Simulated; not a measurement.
# Run report: Ga4Sb4HI, geometry relaxation (part 1 of 3)

- system: Ga4Sb4HI (slab, 20 atoms in the cell)
- method: DFT PBE, scalar-relativistic, plane waves, PAW, no spin polarisation

The structure derives from an entry of the Crystallography Open Database. The input holds or restrains some coordinates. Forces given for the steps count only the free coordinates. It belongs to a series of runs on one base structure; here: 2 HI a cell, upright, over a top Ga site.

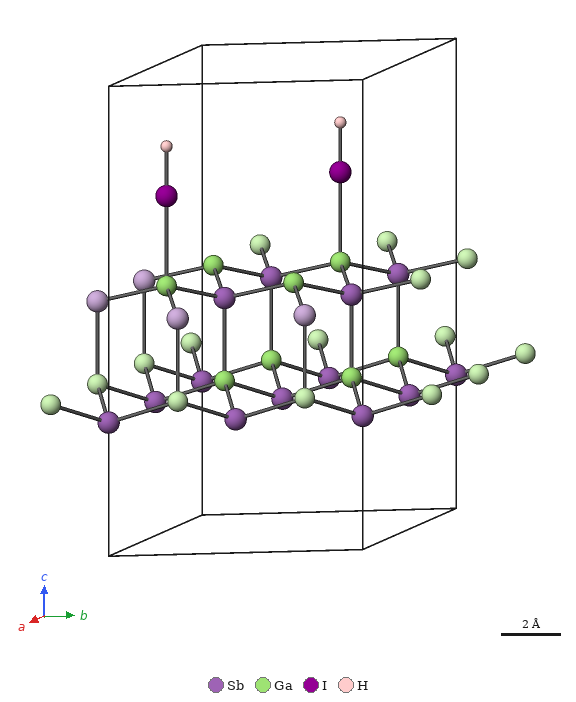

**Figure 1.** The input geometry (ball-and-stick view of the cell of the calculation, with the vacuum cut short, seen slightly off an axis; neighbours outside the cell are drawn fainter). An atom can appear more than once, as a periodic image.

Input file:
```yaml
crystal:
  lattice:
    - [8.7876985899, 0.0, 0.0]
    - [-4.3938492949, 7.6103702196, 0.0]
    - [0.0, 0.0, 24.210053658]
  atoms:
    - { symbol: Sb, position: [0.5, 0.0, 0.3304412338] }
    - { symbol: Sb, position: [0.5, 0.5, 0.3304412338] }
    - { symbol: Sb, position: [0.0, 0.0, 0.3304412338] }
    - { symbol: Sb, position: [0.0, 0.5, 0.3304412338] }
    - { symbol: Ga, position: [0.1666666667, 0.8333333333, 0.3674874437] }
    - { symbol: Ga, position: [0.1666666667, 0.3333333333, 0.3674874437] }
    - { symbol: Ga, position: [0.6666666667, 0.8333333333, 0.3674874437] }
    - { symbol: Ga, position: [0.6666666667, 0.3333333333, 0.3674874437] }
    - { symbol: Sb, position: [0.6666666667, 0.8333333333, 0.4862371885] }
    - { symbol: Sb, position: [0.6666666667, 0.3333333333, 0.4862371885] }
    - { symbol: Sb, position: [0.1666666667, 0.8333333333, 0.4862371885] }
    - { symbol: Sb, position: [0.1666666667, 0.3333333333, 0.4862371885] }
    - { symbol: Ga, position: [0.3333333333, 0.6666666667, 0.5149872823] }
    - { symbol: Ga, position: [0.3333333333, 0.1666666667, 0.5149872823] }
    - { symbol: Ga, position: [0.8333333333, 0.6666666667, 0.5149872823] }
    - { symbol: Ga, position: [0.8333333333, 0.1666666667, 0.5149872823] }
    - { symbol: I, position: [0.3333333333, 0.6666666667, 0.6438593634] }
    - { symbol: H, position: [0.3333333333, 0.6666666667, 0.7151355376] }
    - { symbol: I, position: [0.8333333333, 1.1666666667, 0.6438593634] }
    - { symbol: H, position: [0.8333333333, 1.1666666667, 0.7151355376] }
basis:
  ecutwfc: 420
kpoints:
  mp_grid: { grid: [3, 3, 1] }
hamiltonian:
  xc: pbe
scf:
  occupations: { method: gaussian, width: 0.1 }
output:
  forces: true
  eigenvalues: true
relax:
  adjacent_minimum: "off"
  f_tol: 0.04
  max_steps: 100
  constraints: [{ sites: [0, 1, 2, 3, 4, 5, 6, 7] }]
efield:
  axis: 3
  dipole_correction: true
  ramp_width: 0.04
```

Hardware: 4 threads of Arm Neoverse V1, 24 GiB of memory available, shared host.

Launch command:
```bash
dft run input.yaml --threads 4 --pin off --max-ram 10240MiB --backend cpu --events-out ev --progress --plain --runs-dir out
```

Log:
```
Engine: dft, aarch64-unknown-linux-gnu
Pseudopotentials: kind: paw
Pseudopotential: Sb, paw, valence charge 15, recommended cutoff 420 eV (normal), Sb.paw
Pseudopotential: Ga, paw, valence charge 13, recommended cutoff 420 eV (normal), Ga.paw
Pseudopotential: I, paw, valence charge 17, recommended cutoff 420 eV (normal), I.paw
Pseudopotential: H, paw, valence charge 1, recommended cutoff 420 eV (normal), H.paw
Functional definition: PBE
  parameter kappa = 0.804
  parameter beta = 0.06672455060314922
  exchange = pbe_x(kappa = kappa, mu = beta*pi^2/3)
  correlation = pbe_c(beta = beta)
Crystal: 20 atoms, lattice volume = 1619.111 Å³
Basis set: ecut = 420 eV, 31647 PW (Γ), exchange–correlation on 120×120×324 points (8 copies of the dense FFT grid, shifted against one another)
Bands: 156, of which v1, the nominal top of the filled ones, is band 130 counted from 1 (129 counted from 0)
Symmetry: 4 space group operations
Space group: Pm (ITA 6), of the structure as read, at distance tolerance 1.2e-4 Å
k-points: 4 of 9 (time reversal used)
Non-local potential: Sb, projectors of the file, l = 0: 2, l = 1: 2, l = 2: 2, l = 3: 2
Non-local potential: Ga, projectors of the file, l = 0: 2, l = 1: 2, l = 2: 3, l = 3: 1
Non-local potential: I, projectors of the file, l = 0: 2, l = 1: 2, l = 2: 2, l = 3: 2
Non-local potential: H, projectors of the file, l = 0: 2, l = 1: 1
PAW form: soft (Blöchl's): semilocal exchange-correlation on the pseudo side does not see the compensation charge
PAW one-centre angular grid: Sb, 590 points (default); XC on 64 Gauss nodes
PAW one-centre angular grid: Ga, 590 points (default); XC on 64 Gauss nodes
PAW one-centre angular grid: I, 590 points (default); XC on 64 Gauss nodes
PAW one-centre angular grid: H, 110 points (default); XC on 64 Gauss nodes
Initial density: superposition of atomic densities (neutral atoms: chi_scale 0, normalization atom), corrected by the library's trained network
Initial wavefunctions: pseudopotential atomic-orbital guess
Functional: x = pbe(κ = 0.804, μ = 0.2195149727645171), c = pbe(β = 0.06672455060314922)
SCF iter   1: F=—  HF=-97195.097432 eV  |F-HF|=—  |Δ(HF+E_count)|=         —  Δρ=2.63e-3  dr2=2.64e0  ethr=1.77e-3  p=0.229 e·Å  D=2.56e-2 V/Å  ΔV_dip=-0.62 eV  dr2_dipole=1.15e0  V_vac-E_F(+/−)=4.25/4.87 eV  ⟨swp⟩=8.8  Hψ=2668  notcnv=0  defer=5
efield: sawtooth ramp at fractional position 0.0028 (placed from the atoms, in the widest stretch of the axis that holds none; the zero of the levels goes with the place), width 0.0400; the density the first Hamiltonian is built on has a dipole p = 0.229 e·Å; the dipole correction subtracts the counter field D = 2.56e-2 V/Å, which shifts the + side's vacuum level by -0.62 eV against the − side's; the planar-averaged density in the ramp window peaks in size at 5.3e-5 e/Å³
preconditioner: auto → LDOS  [insulator: Δε(μ)=0.265 eV  Ē_g=12.749 eV  σ=0.100 eV  W_gap=0.94  n_scr=224 (ndim 8)  ℏωp=11.7 eV  f_vac=0.599  D(μ)=0.61/eV (n_scr^D=2)  ε∞_Penn≈1.8  β→1.0]
SCF iter   2: F=—  HF=-97195.509100 eV  |F-HF|=—  |Δ(HF+E_count)|=   4.12e-1  Δρ=6.32e-3  dr2=1.36e1  ethr=1.02e-3  p=0.760 e·Å  D=8.50e-2 V/Å  ΔV_dip=-2.06 eV  dr2_dipole=6.20e0  V_vac-E_F(+/−)=3.41/5.47 eV  ⟨swp⟩=3.2  Hψ=803  notcnv=0  defer=74  recentre
SCF iter   3: F=—  HF=-97194.927834 eV  |F-HF|=—  |Δ(HF+E_count)|=   5.81e-1  Δρ=1.49e-3  dr2=8.48e-1  ethr=1.02e-3  p=0.326 e·Å  D=3.64e-2 V/Å  ΔV_dip=-0.88 eV  dr2_dipole=3.88e-1  V_vac-E_F(+/−)=4.05/4.93 eV  ⟨swp⟩=3.0  Hψ=785  notcnv=0  defer=35
SCF iter   4: F=—  HF=-97194.869478 eV  |F-HF|=—  |Δ(HF+E_count)|=   5.84e-2  Δρ=4.05e-4  dr2=1.07e-2  ethr=3.26e-4  p=0.440 e·Å  D=4.92e-2 V/Å  ΔV_dip=-1.19 eV  dr2_dipole=5.69e-4  V_vac-E_F(+/−)=3.78/4.98 eV  ⟨swp⟩=1.0  Hψ=720  notcnv=0  defer=58
SCF iter   5: F=—  HF=-97194.868886 eV  |F-HF|=—  |Δ(HF+E_count)|=   5.91e-4  Δρ=1.90e-4  dr2=1.66e-3  ethr=4.11e-6  p=0.445 e·Å  D=4.98e-2 V/Å  ΔV_dip=-1.21 eV  dr2_dipole=2.54e-4  V_vac-E_F(+/−)=3.78/4.98 eV  ⟨swp⟩=2.0  Hψ=876  notcnv=0  defer=58
SCF iter   6: F=—  HF=-97194.868870 eV  |F-HF|=—  |Δ(HF+E_count)|=   1.60e-5  Δρ=9.72e-5  dr2=3.05e-4  ethr=6.38e-7  p=0.455 e·Å  D=5.09e-2 V/Å  ΔV_dip=-1.23 eV  dr2_dipole=4.94e-6  V_vac-E_F(+/−)=3.75/4.98 eV  ⟨swp⟩=2.0  Hψ=974  notcnv=0  defer=58
SCF iter   7: F=—  HF=-97194.868830 eV  |F-HF|=—  |Δ(HF+E_count)|=   4.06e-5  Δρ=5.11e-5  dr2=1.86e-4  ethr=1.17e-7  p=0.459 e·Å  D=5.13e-2 V/Å  ΔV_dip=-1.24 eV  dr2_dipole=6.31e-5  V_vac-E_F(+/−)=3.74/4.99 eV  ⟨swp⟩=2.0  Hψ=1037  notcnv=0  defer=58
SCF iter   8: F=-97194.868825 eV  HF=-97194.868836 eV  |F-HF|=1.10e-5  |Δ(HF+E_count)|=   6.28e-6  Δρ=1.86e-5  dr2=1.53e-5  ethr=1.54e-8  p=0.457 e·Å  D=5.11e-2 V/Å  ΔV_dip=-1.24 eV  dr2_dipole=1.01e-6  V_vac-E_F(+/−)=3.74/4.98 eV  ⟨swp⟩=14.5  Hψ=4050  notcnv=0
SCF 1 converged in 8 iterations: F = -97194.868825 eV  dr2 = 1.53e-5
  greatest PAW one-centre occupation: 0.999 electrons in one spin orbital (limit 2), on the I atom at site 18 (counted from 0), in its partial waves of l = 2
relax step   1: F+E_penalty+E_count = -97194.86882517 eV  Δ(F+E_penalty+E_count) = +0.000e0 eV  max|allowed force component| = 1.094e0 eV/Å  Δτ_max = 0.0000 Å  (8 SCF iters, dr2 threshold 4.00e-5 eV, accepted)
Initial density: handed on by an earlier stage of this run
Initial wavefunctions: those handed on with the density
iter 1 solved again at ethr=1.34e-4 eV; its pass at ethr=3.10e-3 eV (dr2=3.48e-1 eV) is discarded
SCF iter   1: F=—  HF=-97195.041668 eV  |F-HF|=—  |Δ(HF+E_count)|=         —  Δρ=4.86e-3  dr2=3.50e-1  ethr=1.34e-4  p=0.457 e·Å  D=5.11e-2 V/Å  ΔV_dip=-1.24 eV  dr2_dipole=4.62e-2  V_vac-E_F(+/−)=3.71/4.94 eV  ⟨swp⟩=1.5  Hψ=2125  notcnv=0  defer=57
efield: sawtooth ramp at fractional position 0.0028 (handed on by an earlier solve), width 0.0400; the density the first Hamiltonian is built on has a dipole p = 0.457 e·Å; the dipole correction subtracts the counter field D = 5.11e-2 V/Å, which shifts the + side's vacuum level by -1.24 eV against the − side's; the planar-averaged density in the ramp window peaks in size at 1.1e-6 e/Å³
preconditioner: auto → LDOS  [insulator: Δε(μ)=0.143 eV  Ē_g=12.744 eV  σ=0.100 eV  W_gap=0.55  n_scr=224 (ndim 8)  ℏωp=11.7 eV  f_vac=0.599  D(μ)=3.92/eV (n_scr^D=4)  ε∞_Penn≈1.8  β→1.0]
SCF iter   2: F=—  HF=-97195.074786 eV  |F-HF|=—  |Δ(HF+E_count)|=   3.31e-2  Δρ=3.04e-3  dr2=6.48e-1  ethr=1.34e-4  p=0.562 e·Å  D=6.28e-2 V/Å  ΔV_dip=-1.52 eV  dr2_dipole=1.05e-1  V_vac-E_F(+/−)=3.53/5.05 eV  ⟨swp⟩=3.0  Hψ=1288  notcnv=0  defer=57
SCF iter   3: F=—  HF=-97194.991097 eV  |F-HF|=—  |Δ(HF+E_count)|=   8.37e-2  Δρ=5.73e-4  dr2=1.63e-2  ethr=1.34e-4  p=0.525 e·Å  D=5.87e-2 V/Å  ΔV_dip=-1.42 eV  dr2_dipole=4.62e-3  V_vac-E_F(+/−)=3.52/4.94 eV  ⟨swp⟩=2.5  Hψ=1289  notcnv=0  defer=58
SCF iter   4: F=—  HF=-97194.990490 eV  |F-HF|=—  |Δ(HF+E_count)|=   6.07e-4  Δρ=1.60e-4  dr2=1.30e-3  ethr=6.28e-6  p=0.554 e·Å  D=6.19e-2 V/Å  ΔV_dip=-1.50 eV  dr2_dipole=2.91e-4  V_vac-E_F(+/−)=3.48/4.98 eV  ⟨swp⟩=2.0  Hψ=716  notcnv=0  defer=58
SCF iter   5: F=—  HF=-97194.990342 eV  |F-HF|=—  |Δ(HF+E_count)|=   1.47e-4  Δρ=4.82e-5  dr2=8.34e-5  ethr=5.01e-7  p=0.549 e·Å  D=6.14e-2 V/Å  ΔV_dip=-1.49 eV  dr2_dipole=1.55e-5  V_vac-E_F(+/−)=3.48/4.96 eV  ⟨swp⟩=2.0  Hψ=1088  notcnv=0  defer=58
SCF iter   6: F=-97194.990356 eV  HF=-97194.990355 eV  |F-HF|=4.73e-7  |Δ(HF+E_count)|=   1.28e-5  Δρ=2.13e-5  dr2=7.54e-6  ethr=2.88e-8  p=0.552 e·Å  D=6.17e-2 V/Å  ΔV_dip=-1.49 eV  dr2_dipole=9.09e-7  V_vac-E_F(+/−)=3.47/4.97 eV  ⟨swp⟩=14.2  Hψ=3020  notcnv=0
SCF 2 converged in 6 iterations: F = -97194.990356 eV  dr2 = 7.54e-6
relax step   2: F+E_penalty+E_count = -97194.99035570 eV  Δ(F+E_penalty+E_count) = -1.215e-1 eV  max|allowed force component| = 5.670e-1 eV/Å  Δτ_max = 0.1960 Å  (6 SCF iters, dr2 threshold 7.48e-5 eV, accepted)
SCF iter   1: F=—  HF=-97195.065441 eV  |F-HF|=—  |Δ(HF+E_count)|=         —  Δρ=4.99e-3  dr2=2.05e-1  ethr=1.41e-3  p=0.552 e·Å  D=6.17e-2 V/Å  ΔV_dip=-1.49 eV  dr2_dipole=2.91e-3  V_vac-E_F(+/−)=3.47/4.97 eV  ⟨swp⟩=5.0  Hψ=1409  notcnv=0  defer=57
efield: sawtooth ramp at fractional position 0.0028 (handed on by an earlier solve), width 0.0400; the density the first Hamiltonian is built on has a dipole p = 0.552 e·Å; the dipole correction subtracts the counter field D = 6.17e-2 V/Å, which shifts the + side's vacuum level by -1.49 eV against the − side's; the planar-averaged density in the ramp window peaks in size at 1.6e-6 e/Å³
preconditioner: auto → LDOS  [metal: Δε(μ)=0.111 eV  Ē_g=12.678 eV  σ=0.100 eV  W_gap=0.49  n_scr=224 (ndim 8)  ℏωp=11.7 eV  f_vac=0.596  D(μ)=4.15/eV (n_scr^D=4)  β→1.0]
SCF iter   2: F=—  HF=-97195.051885 eV  |F-HF|=—  |Δ(HF+E_count)|=   1.36e-2  Δρ=1.70e-3  dr2=8.32e-2  ethr=7.89e-5  p=0.508 e·Å  D=5.68e-2 V/Å  ΔV_dip=-1.38 eV  dr2_dipole=5.65e-5  V_vac-E_F(+/−)=3.61/4.99 eV  ⟨swp⟩=2.8  Hψ=1307  notcnv=0  defer=57
SCF iter   3: F=—  HF=-97195.033809 eV  |F-HF|=—  |Δ(HF+E_count)|=   1.81e-2  Δρ=6.94e-4  dr2=1.73e-2  ethr=3.20e-5  p=0.549 e·Å  D=6.13e-2 V/Å  ΔV_dip=-1.48 eV  dr2_dipole=8.59e-6  V_vac-E_F(+/−)=3.47/4.95 eV  ⟨swp⟩=3.0  Hψ=1207  notcnv=0  defer=57
SCF iter   4: F=—  HF=-97195.030149 eV  |F-HF|=—  |Δ(HF+E_count)|=   3.66e-3  Δρ=1.34e-4  dr2=4.74e-4  ethr=6.65e-6  p=0.545 e·Å  D=6.09e-2 V/Å  ΔV_dip=-1.47 eV  dr2_dipole=1.31e-5  V_vac-E_F(+/−)=3.50/4.97 eV  ⟨swp⟩=2.0  Hψ=1102  notcnv=0  defer=57
SCF iter   5: F=—  HF=-97195.030102 eV  |F-HF|=—  |Δ(HF+E_count)|=   4.65e-5  Δρ=4.11e-5  dr2=9.55e-5  ethr=1.82e-7  p=0.541 e·Å  D=6.05e-2 V/Å  ΔV_dip=-1.46 eV  dr2_dipole=2.49e-5  V_vac-E_F(+/−)=3.50/4.97 eV  ⟨swp⟩=2.8  Hψ=1116  notcnv=0  defer=57
SCF iter   6: F=-97195.030095 eV  HF=-97195.030094 eV  |F-HF|=2.69e-7  |Δ(HF+E_count)|=   7.87e-6  Δρ=1.09e-5  dr2=2.74e-6  ethr=7.73e-9  p=0.543 e·Å  D=6.06e-2 V/Å  ΔV_dip=-1.47 eV  dr2_dipole=1.70e-8  V_vac-E_F(+/−)=3.50/4.97 eV  ⟨swp⟩=13.8  Hψ=2985  notcnv=0
SCF 3 converged in 6 iterations: F = -97195.030095 eV  dr2 = 2.74e-6
relax step   3: F+E_penalty+E_count = -97195.03009475 eV  Δ(F+E_penalty+E_count) = -3.974e-2 eV  max|allowed force component| = 1.604e-1 eV/Å  Δτ_max = 0.1947 Å  (6 SCF iters, dr2 threshold 2.01e-5 eV, accepted)
SCF iter   1: F=—  HF=-97195.049544 eV  |F-HF|=—  |Δ(HF+E_count)|=         —  Δρ=2.90e-3  dr2=6.69e-2  ethr=2.57e-4  p=0.543 e·Å  D=6.06e-2 V/Å  ΔV_dip=-1.47 eV  dr2_dipole=2.04e-3  V_vac-E_F(+/−)=3.50/4.97 eV  ⟨swp⟩=5.0  Hψ=1615  notcnv=0  defer=61
efield: sawtooth ramp at fractional position 0.0028 (handed on by an earlier solve), width 0.0400; the density the first Hamiltonian is built on has a dipole p = 0.543 e·Å; the dipole correction subtracts the counter field D = 6.06e-2 V/Å, which shifts the + side's vacuum level by -1.47 eV against the − side's; the planar-averaged density in the ramp window peaks in size at 3.3e-6 e/Å³
preconditioner: auto → LDOS  [insulator: Δε(μ)=0.118 eV  Ē_g=12.685 eV  σ=0.100 eV  W_gap=0.51  n_scr=224 (ndim 8)  ℏωp=11.7 eV  f_vac=0.595  D(μ)=4.15/eV (n_scr^D=4)  ε∞_Penn≈1.8  β→1.0]
SCF iter   2: F=—  HF=-97195.049833 eV  |F-HF|=—  |Δ(HF+E_count)|=   2.89e-4  Δρ=1.26e-3  dr2=3.85e-2  ethr=2.57e-5  p=0.521 e·Å  D=5.82e-2 V/Å  ΔV_dip=-1.41 eV  dr2_dipole=6.51e-4  V_vac-E_F(+/−)=3.56/4.97 eV  ⟨swp⟩=3.0  Hψ=1286  notcnv=0  defer=62
SCF iter   3: F=—  HF=-97195.039749 eV  |F-HF|=—  |Δ(HF+E_count)|=   1.01e-2  Δρ=4.16e-4  dr2=5.19e-3  ethr=1.48e-5  p=0.553 e·Å  D=6.18e-2 V/Å  ΔV_dip=-1.50 eV  dr2_dipole=1.25e-4  V_vac-E_F(+/−)=3.47/4.96 eV  ⟨swp⟩=3.0  Hψ=1186  notcnv=0  defer=62
SCF iter   4: F=—  HF=-97195.038451 eV  |F-HF|=—  |Δ(HF+E_count)|=   1.30e-3  Δρ=7.47e-5  dr2=1.41e-4  ethr=2.00e-6  p=0.548 e·Å  D=6.12e-2 V/Å  ΔV_dip=-1.48 eV  dr2_dipole=2.82e-5  V_vac-E_F(+/−)=3.48/4.97 eV  ⟨swp⟩=2.8  Hψ=1091  notcnv=0  defer=62
SCF iter   5: F=—  HF=-97195.038785 eV  |F-HF|=—  |Δ(HF+E_count)|=   3.34e-4  Δρ=2.52e-5  dr2=3.51e-5  ethr=5.43e-8  p=0.545 e·Å  D=6.10e-2 V/Å  ΔV_dip=-1.48 eV  dr2_dipole=9.01e-6  V_vac-E_F(+/−)=3.49/4.96 eV  ⟨swp⟩=2.2  Hψ=1142  notcnv=0  defer=61
iter 6 did not close the SCF: its close was put off until two iterations running show no level that it waits for move by more than its bar (scf_convergence_deferred on its scf_iter line)
SCF iter   6: F=-97195.038783 eV  HF=-97195.038783 eV  |F-HF|=7.80e-7  |Δ(HF+E_count)|=   1.98e-6  Δρ=6.19e-6  dr2=8.21e-7  ethr=7.92e-10  p=0.546 e·Å  D=6.10e-2 V/Å  ΔV_dip=-1.48 eV  dr2_dipole=3.57e-9  V_vac-E_F(+/−)=3.49/4.96 eV  ⟨swp⟩=13.2  Hψ=3384  notcnv=0
SCF iter   7: F=-97195.038784 eV  HF=-97195.038784 eV  |F-HF|=1.08e-7  |Δ(HF+E_count)|=   1.10e-6  Δρ=2.98e-6  dr2=1.77e-7  ethr=3.16e-10  p=0.546 e·Å  D=6.10e-2 V/Å  ΔV_dip=-1.48 eV  dr2_dipole=1.19e-9  V_vac-E_F(+/−)=3.49/4.96 eV  ⟨swp⟩=7.5  Hψ=2499  notcnv=0
SCF 4 converged in 7 iterations: F = -97195.038784 eV  dr2 = 1.77e-7
relax step   4: F+E_penalty+E_count = -97195.03878367 eV  Δ(F+E_penalty+E_count) = -8.689e-3 eV  max|allowed force component| = 3.529e-2 eV/Å  Δτ_max = 0.0983 Å  (7 SCF iters, dr2 threshold 2.06e-6 eV, accepted)
iter 1 solved again at ethr=6.72e-11 eV; its pass at ethr=3.10e-3 eV (dr2=1.75e-7 eV) is discarded
```

Run time: the PBE relaxation behind this (20 atoms in its input) took 4.5 min of wall time on 4 threads of Arm Neoverse V1. The machine was shared, and the program was a development build.
